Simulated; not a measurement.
# Preparing SiC (P6_3mc) as a host crystal

Aim: the runs on the perfect crystal SiC (P6_3mc) that a defect calculation needs first.

Main program and level: unnamed code; plane-wave PAW DFT, r2SCAN; single point of the host's primitive cell on a dense mesh; PAW set soft_1, in the first sound run; inputs show where later runs differ.

### 1. Starting point

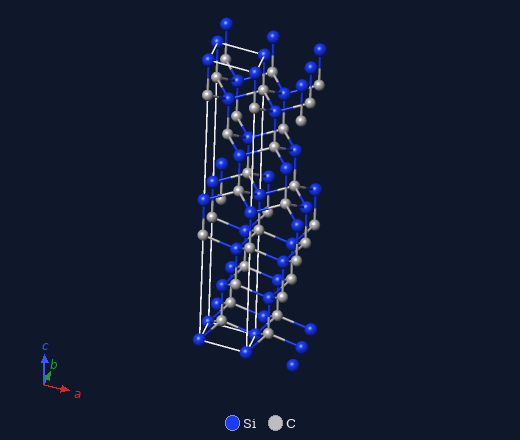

The cell as given, slightly off an axis (silicon blue, carbon light grey). 2×2×1 cells are drawn. Bonds to atoms that aren't drawn are left out. Some periodic images of atoms are drawn too.

### 2. Primitive cell on a dense mesh

A dense mesh gives the host's converged energy, against which the supercell's sampling is tested.

File dense/input.yaml:

```yaml
crystal:
  lattice:
    - [2.9863050268, 0.0, 0.0]
    - [-1.4931525134, 2.5862160166, 0.0]
    - [0.0, 0.0, 14.6546284706]
  atoms:
    - { symbol: Si, position: [0.3333333333, 0.6666666667, 0.8329853991] }
    - { symbol: Si, position: [0.6666666667, 0.3333333333, 0.3329853991] }
    - { symbol: Si, position: [0.6666666667, 0.3333333333, 0.666501017] }
    - { symbol: Si, position: [0.3333333333, 0.6666666667, 0.166501017] }
    - { symbol: Si, position: [0.0, 0.0, 0.4997224787] }
    - { symbol: Si, position: [0.0, 0.0, 0.9997224787] }
    - { symbol: C, position: [0.0, 0.0, 0.8743669375] }
    - { symbol: C, position: [0.0, 0.0, 0.3743669375] }
    - { symbol: C, position: [0.3333333333, 0.6666666667, 0.7079966829] }
    - { symbol: C, position: [0.6666666667, 0.3333333333, 0.2079966829] }
    - { symbol: C, position: [0.6666666667, 0.3333333333, 0.5415284848] }
    - { symbol: C, position: [0.3333333333, 0.6666666667, 0.0415284848] }
basis:
  ecutwfc: 500
  xc_grid: 2
hamiltonian:
  xc: r2scan
  pseudopotentials: { kind: paw, paw: { folder: soft_1 } }
kpoints:
  mp_grid: { grid: [11, 11, 2] }
scf:
  occupations: { method: fermi_dirac, width: 0.01 }
  max_iter: 80
```

Launch:

```console
$ dft run input.yaml --threads 8 --pin off --max-ram 15073MiB --backend cpu --events-out ev --progress --plain --runs-dir out
```

Numbers of over 12 decimals in the logs are rounded to 6 here.

Output:

```text
Engine: dft, aarch64-unknown-linux-gnu
Pseudopotentials: kind: paw
Pseudopotential: Si, paw, valence charge 4, recommended cutoff 500 eV (meta_gga), soft_1/Si.paw
Pseudopotential: C, paw, valence charge 4, recommended cutoff 500 eV (meta_gga), soft_1/C.paw
Functional definition: r2SCAN
  parameter k0 = 0.174
  parameter k1 = 0.065
  parameter a1 = 4.9479
  exchange = r2scan_x(k0 = k0, k1 = k1, a1 = a1)
  correlation = r2scan_c
Crystal: 12 atoms, lattice volume = 113.181 Å³
Basis set: ecut = 500 eV, 2969 PW (Γ), exchange–correlation on 48×48×216 points (8 copies of the dense FFT grid, shifted against one another)
Bands: 36, of which v1, the nominal top of the filled ones, is band 24 counted from 1 (23 counted from 0)
Symmetry: 12 space group operations
Space group: P63mc (ITA 186), of the structure as read, at distance tolerance 4.8e-5 Å
k-points: 32 of 242
Non-local potential: Si, projectors of the file, l = 0: 2, l = 1: 2, l = 2: 1
Non-local potential: C, projectors of the file, l = 0: 2, l = 1: 2, l = 2: 1
PAW form: soft (Blöchl's): semilocal exchange-correlation on the pseudo side does not see the compensation charge
PAW frozen core: Si, regenerated for the run's functional (the file was generated under x = pbe(κ = 0.804, μ = 0.219515), c = pbe(β = 0.066725))
PAW frozen core: C, regenerated for the run's functional (the file was generated under x = pbe(κ = 0.804, μ = 0.219515), c = pbe(β = 0.066725))
PAW one-centre angular grid: Si, 302 points (default); XC on 160 Gauss nodes
PAW one-centre angular grid: C, 302 points (default); XC on 219 of its mesh's 2255 points in the sphere
Initial density: superposition of atomic densities (chi_scale 0.1, normalization cell, long waves kept (reshape's long-wave potential 0.00 eV rms))
Initial wavefunctions: pseudopotential atomic-orbital guess
Functional: x = r2scan, c = r2scan; τ floored in thin density (d = 2e-4 eV/Å³)
SCF iter   1: F=—  HF=-5354.925525 eV  |F-HF|=—  |Δ(HF+E_count)|=         —  Δρ=1.52e-1  dr2=3.05e1  dr2_τ=3.80e0  ethr=3.10e-3  ⟨swp⟩=7.5  Hψ=6287  notcnv=0  defer=16
preconditioner: auto → none  [insulator: Δε(μ)=4.030 eV  Ē_g=14.402 eV  σ=0.010 eV  W_gap=1.00  n_scr=10 (ndim 8)  ℏωp=24.2 eV  f_vac=0.000  D(μ)=0.00/eV (n_scr^D=0)  ε∞_Penn≈3.8]
SCF iter   2: F=—  HF=-5346.803346 eV  |F-HF|=—  |Δ(HF+E_count)|=    8.12e0  Δρ=4.41e-2  dr2=1.02e0  dr2_τ=6.35e-1  ethr=3.10e-3  ⟨swp⟩=4.3  Hψ=3150  notcnv=0  defer=236
SCF iter   3: F=—  HF=-5347.145724 eV  |F-HF|=—  |Δ(HF+E_count)|=   3.42e-1  Δρ=2.06e-2  dr2=2.42e-1  dr2_τ=9.20e-3  ethr=2.12e-3  ⟨swp⟩=2.9  Hψ=1938  notcnv=0  defer=112
automatic band count: iteration 3 solves 32 bands in place of 36: the levels show a gap, and the empty bands left out lie too high to hold charge; the band table lists the bands solved (type scf.n_extra_bands for more)
SCF iter   4: F=—  HF=-5347.201094 eV  |F-HF|=—  |Δ(HF+E_count)|=   5.54e-2  Δρ=8.37e-3  dr2=5.63e-2  dr2_τ=1.21e-3  ethr=5.05e-4  ⟨swp⟩=3.9  Hψ=1616  notcnv=0  defer=80
automatic band count: iteration 4 solves 31 bands in place of 32: the levels show a gap, and the empty bands left out lie too high to hold charge; the band table lists the bands solved (type scf.n_extra_bands for more)
SCF iter   5: F=—  HF=-5347.203771 eV  |F-HF|=—  |Δ(HF+E_count)|=   2.68e-3  Δρ=1.68e-3  dr2=1.29e-3  dr2_τ=6.30e-5  ethr=1.17e-4  ⟨swp⟩=3.6  Hψ=1719  notcnv=0  defer=80
SCF iter   6: F=—  HF=-5347.204548 eV  |F-HF|=—  |Δ(HF+E_count)|=   7.77e-4  Δρ=3.59e-4  dr2=6.45e-5  dr2_τ=2.23e-6  ethr=2.69e-6  ⟨swp⟩=2.3  Hψ=1812  notcnv=0  defer=80
SCF iter   7: F=—  HF=-5347.204603 eV  |F-HF|=—  |Δ(HF+E_count)|=   5.49e-5  Δρ=6.18e-5  dr2=8.53e-6  dr2_τ=2.91e-7  ethr=1.34e-7  ⟨swp⟩=2.3  Hψ=1690  notcnv=0  defer=80
SCF iter   8: F=—  HF=-5347.204602 eV  |F-HF|=—  |Δ(HF+E_count)|=   8.09e-7  Δρ=1.89e-5  dr2=6.00e-7  dr2_τ=2.09e-8  ethr=1.78e-8  ⟨swp⟩=2.3  Hψ=1600  notcnv=0  defer=80
SCF iter   9: F=-5347.204602 eV  HF=-5347.204602 eV  |F-HF|=1.97e-8  |Δ(HF+E_count)|=   3.14e-8  Δρ=8.58e-6  dr2=3.99e-8  dr2_τ=2.61e-9  ethr=2.36e-10  ⟨swp⟩=3.4  Hψ=2561  notcnv=0
SCF 1 converged in 9 iterations: F = -5347.204602 eV  dr2 = 3.99e-8
  greatest PAW one-centre occupation: 0.672 electrons in one spin orbital (limit 2), on the C atom at site 7 (counted from 0), in its partial waves of l = 0
SCF converged after 9 iterations
Free energy (F): -5347.204602 eV
Harris-Foulkes:  -5347.204602 eV  (|F-HF|=1.97e-8)
Internal energy: -5347.204602 eV  (E = F + TS)
E sigma→0 (E₀):  -5347.204602 eV
Fermi energy:    11.834505 eV
--- Per-component energies (eV) ---
  E_band       = 198.436349
  E_kinetic    = 834.261174
  E_local      = -537.731157  (includes V_loc(G=0)·N_el)
  E_nonlocal   = 270.440042
  E_hartree    = 189.349966
  E_xc         = -619.416707
  E_vxc        = -721.596563  (∫ρ·V_xc dr)
  E_paw        = -3722.137100  (= ΣΔE_a)
  E_vpaw       = -59.019386  (= ΣTr[D̂ρ^β])
  E_aug_tail   = 0.000084  (compensation charges beyond the density's cutoff)
  E_vtau       = 33.382542  (kinetic-family band-sum trace: ∫τ·v_τ [+ j·A + Jᵃ·Aᵃ] dr)
  E_ewald      = -1761.363663
  E_core_change = -0.607242  (= ΣΔE_core)
  E_smearing   = -0.000000  (= −TS)
  E_closure    = 0.000000  (closes the sum)
  Σ components = -5347.204602   (vs F -5347.204602, Δ=0.00e0)
```

Run time: 2.6 s. Hardware: 8 threads of Arm Neoverse V2, shared host; peak memory 0.57 GiB; 19 s of CPU time.

### 3. Self-consistent run

This step: plane-wave PAW DFT, r2SCAN; single point of the defect-free supercell, a test of its k-points; PAW set soft_1.

System of this step: SiC (P6_3mc). The cell holds 108 atoms: 54 Si and 54 C. Its edges and angles: a = 8.959 Å, b = 8.959 Å, c = 14.655 Å, α = 90.0°, β = 90.0°, γ = 120.0°.

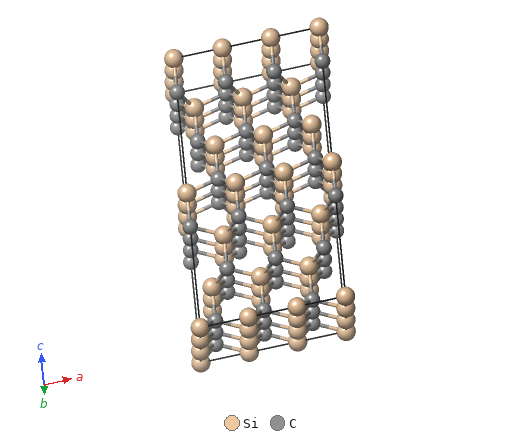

The cell of this step (silicon light orange, carbon grey). Bonds to atoms that aren't drawn are left out. Some periodic images of atoms are drawn too.

File pristine.sampling/input.yaml:

```yaml
crystal:
  lattice:
    - [8.9589150803, 0.0, 0.0]
    - [-4.4794575402, 7.7586480499, 0.0]
    - [0.0, 0.0, 14.6546284706]
  atoms:
    - { symbol: Si, position: [0.1111111111, 0.2222222222, 0.8329853991] }
    - { symbol: Si, position: [0.2222222222, 0.1111111111, 0.3329853991] }
    - { symbol: Si, position: [0.2222222222, 0.1111111111, 0.666501017] }
    - { symbol: Si, position: [0.1111111111, 0.2222222222, 0.166501017] }
    - { symbol: Si, position: [0.0, 0.0, 0.4997224787] }
    - { symbol: Si, position: [0.0, 0.0, 0.9997224787] }
    - { symbol: C, position: [0.0, 0.0, 0.8743669375] }
    - { symbol: C, position: [0.0, 0.0, 0.3743669375] }
    - { symbol: C, position: [0.1111111111, 0.2222222222, 0.7079966829] }
    - { symbol: C, position: [0.2222222222, 0.1111111111, 0.2079966829] }
    - { symbol: C, position: [0.2222222222, 0.1111111111, 0.5415284848] }
    - { symbol: C, position: [0.1111111111, 0.2222222222, 0.0415284848] }
    - { symbol: Si, position: [0.1111111111, 0.5555555556, 0.8329853991] }
    - { symbol: Si, position: [0.2222222222, 0.4444444444, 0.3329853991] }
    - { symbol: Si, position: [0.2222222222, 0.4444444444, 0.666501017] }
    - { symbol: Si, position: [0.1111111111, 0.5555555556, 0.166501017] }
    - { symbol: Si, position: [0.0, 0.3333333333, 0.4997224787] }
    - { symbol: Si, position: [0.0, 0.3333333333, 0.9997224787] }
    - { symbol: C, position: [0.0, 0.3333333333, 0.8743669375] }
    - { symbol: C, position: [0.0, 0.3333333333, 0.3743669375] }
    - { symbol: C, position: [0.1111111111, 0.5555555556, 0.7079966829] }
    - { symbol: C, position: [0.2222222222, 0.4444444444, 0.2079966829] }
    - { symbol: C, position: [0.2222222222, 0.4444444444, 0.5415284848] }
    - { symbol: C, position: [0.1111111111, 0.5555555556, 0.0415284848] }
    - { symbol: Si, position: [0.1111111111, 0.8888888889, 0.8329853991] }
    - { symbol: Si, position: [0.2222222222, 0.7777777778, 0.3329853991] }
    - { symbol: Si, position: [0.2222222222, 0.7777777778, 0.666501017] }
    - { symbol: Si, position: [0.1111111111, 0.8888888889, 0.166501017] }
    - { symbol: Si, position: [0.0, 0.6666666667, 0.4997224787] }
    - { symbol: Si, position: [0.0, 0.6666666667, 0.9997224787] }
[... 72 atom lines left out ...]
    - { symbol: C, position: [0.6666666667, 0.6666666667, 0.8743669375] }
    - { symbol: C, position: [0.6666666667, 0.6666666667, 0.3743669375] }
    - { symbol: C, position: [0.7777777778, 0.8888888889, 0.7079966829] }
    - { symbol: C, position: [0.8888888889, 0.7777777778, 0.2079966829] }
    - { symbol: C, position: [0.8888888889, 0.7777777778, 0.5415284848] }
    - { symbol: C, position: [0.7777777778, 0.8888888889, 0.0415284848] }
basis:
  ecutwfc: 500
  xc_grid: 2
hamiltonian:
  xc: r2scan
  pseudopotentials: { kind: paw, paw: { folder: soft_1 } }
kpoints:
  mp_grid: { grid: [1, 1, 1], shift: [0.25, 0.25, 0.25] }
scf:
  occupations: { method: fermi_dirac, width: 0.01 }
  max_iter: 80
```

Output:

```text
[...]
Crystal: 108 atoms, lattice volume = 1018.630 Å³
Basis set: ecut = 500 eV, 25889 PW (Γ), exchange–correlation on 144×144×216 points (8 copies of the dense FFT grid, shifted against one another)
Bands: 324, of which v1, the nominal top of the filled ones, is band 216 counted from 1 (215 counted from 0)
Symmetry: 18 space group operations
k-points: 1
[...]
SCF iter   1: F=—  HF=-48197.326827 eV  |F-HF|=—  |Δ(HF+E_count)|=         —  Δρ=1.51e-1  dr2=2.69e2  dr2_τ=3.36e1  ethr=3.10e-3  ⟨swp⟩=6.0  Hψ=1497  notcnv=0  defer=67
[...]
SCF iter   8: F=-48129.419008 eV  HF=-48129.419008 eV  |F-HF|=1.05e-7  |Δ(HF+E_count)|=   1.50e-6  Δρ=4.56e-6  dr2=2.01e-7  dr2_τ=1.23e-8  ethr=2.31e-10  ⟨swp⟩=2.0  Hψ=890  notcnv=0
SCF 1 converged in 8 iterations: F = -48129.419008 eV  dr2 = 2.01e-7
[...]
SCF converged after 8 iterations
Free energy (F): -48129.419008 eV
[...]
Internal energy: -48129.419008 eV  (E = F + TS)
E sigma→0 (E₀):  -48129.419008 eV
Fermi energy:    11.884830 eV
[...]
```

Wall time 9.5 s (8 threads); peak memory 2.6 GiB; 70 s of CPU time.

This step gave:

```yaml
energy_over_dense_mesh: -0.04239 eV/atom
```

(Continued in part 2 of 3.)

[Logs are printed without paths, hosts, clocks, repeated set-up lines and the standing remarks that a program may print on its own settings, such as how far it seeks lower states.]

[Hosts, paths, dates, database ids (printed as entryN), source tags and the programs' standing remarks are cut or masked in the printed files.]

[Runs of the host that timed out are not shown.]

[For some hosts the program warned that the k-mesh of the response run may be too coarse for force constants and the static dielectric constant; such warnings are not always shown.]
